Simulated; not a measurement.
**Single-point calculation, with input and output: CH$_{6}$ClInSi**

CH$_{6}$ClInSi, computed with RKS PBE0-d3bj/def2-TZVPD.

The geometry comes from this level: PBE0-D4/def2-TZVP.

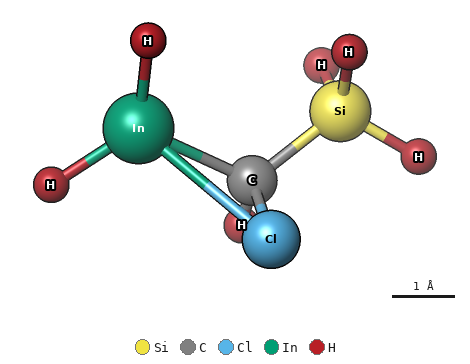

**Figure 1.** The structure (ball-and-stick view, seen at a tilt). Sticks mark near contacts.

Input file
```yaml
crystal:
  periodic: [false, false, false]
  atoms:
    - {symbol: Si, position_ang: [-0.777346, 1.260731, 0.542491]}
    - {symbol: C, position_ang: [0.398536, 0.288522, -0.525350]}
    - {symbol: Cl, position_ang: [2.091875, 0.407315, 0.147596]}
    - {symbol: In, position_ang: [0.377329, -1.893090, -0.409471]}
    - {symbol: H, position_ang: [-0.413630, 2.701279, 0.627436]}
    - {symbol: H, position_ang: [-2.134727, 1.134365, -0.059804]}
    - {symbol: H, position_ang: [-0.795717, 0.685369, 1.911659]}
    - {symbol: H, position_ang: [0.455324, 0.655222, -1.549687]}
    - {symbol: H, position_ang: [-0.119921, -2.561612, 1.089840]}
    - {symbol: H, position_ang: [1.001477, -2.729202, -1.771809]}
basis:
  gaussian: {orbitals: def2-TZVPD}
hamiltonian: {xc: {name: PBE0}, dispersion: d3bj}
output: {forces: true}
```

Run as:
```bash
dft run in.yaml --threads 4 --pin off --events-out ev --progress --plain --max-ram 10444MiB
```

Output
```
Functional definition: PBE0
  name "PBE0"
  cite "Adamo & Barone, J. Chem. Phys. 110, 6158 (1999) doi:10.1063/1.478522"
  cite "Perdew, Burke & Ernzerhof, Phys. Rev. Lett. 77, 3865 (1996) doi:10.1103/PhysRevLett.77.3865"
  parent pbe
  parameter a = 0.25
  parameter kappa = 0.804
  parameter beta = 0.06672455060314922
  exchange = (1 - a)*pbe_x(kappa = kappa, mu = beta*pi^2/3) + a*exact_x
  correlation = pbe_c(beta = beta)
1597 factors; their error is unknown
mean field evaluation 1: about -26695.0505 eV, gradient 4.6e1 eV
mean field evaluation 2: about -26687.7350 eV, gradient 6.7e1 eV
mean field evaluation 4: about -26700.0799 eV, gradient 2.6e0 eV
mean field evaluation 8: about -26700.0924 eV, gradient 3.0e-2 eV
mean field evaluation 16: about -26700.1586 eV, gradient 5.4e-5 eV
mean field -26700.15856277 eV, -981.2127291643 hartree, gradient 5.4e-5 eV, S^2 0.000000; 0 other end points of the search recorded, 0 dependent functions left out
the calculation of the forces begins
reference -26700.15861926 eV, -981.2127312403 hartree; 32, 32 occupied and 204, 204 virtual orbitals, 1597 factors
Total energy: -26700.39459566 eV, -981.2214032130 hartree
Atom 0 at    -0.777346     1.260731     0.542491 Å, force    -0.003384    -0.000324     0.002932 eV/Å
Atom 1 at     0.398536     0.288522    -0.525350 Å, force     0.008404     0.001068     0.004745 eV/Å
Atom 2 at     2.091875     0.407315     0.147596 Å, force     0.001186     0.011507    -0.001604 eV/Å
Atom 3 at     0.377329    -1.893090    -0.409471 Å, force    -0.008369    -0.007131    -0.000939 eV/Å
Atom 4 at    -0.413630     2.701279     0.627436 Å, force     0.001455    -0.001491    -0.001602 eV/Å
Atom 5 at    -2.134727     1.134365    -0.059804 Å, force     0.002078    -0.001919    -0.002306 eV/Å
Atom 6 at    -0.795717     0.685369     1.911659 Å, force     0.001614    -0.001482    -0.001573 eV/Å
Atom 7 at     0.455324     0.655222    -1.549687 Å, force    -0.000110    -0.000483    -0.000131 eV/Å
Atom 8 at    -0.119921    -2.561612     1.089840 Å, force    -0.002812    -0.001062     0.004208 eV/Å
Atom 9 at     1.001477    -2.729202    -1.771809 Å, force    -0.000061     0.001318    -0.003730 eV/Å
Dipole moment:    -0.228511    -0.101121    -0.203360 e Å
```

Summary

| quantity | value |
| --- | --- |
| outcome | converged |
| total energy | −26700.3946 eV |
| mean-field energy | −26700.1586 eV |
| dispersion energy | −0.2360 eV |
| SCF solution under orbital rotations | stable |
| largest force (length of the vector) | 0.012 eV/Å |
| dipole moment | 1.55 D |
| hardware | 4 threads of Arm Neoverse V2, 23 GiB of memory available, shared host |
| wall time | 5.5 s (CPU time 20 s) |
| peak memory | 0.79 GiB |
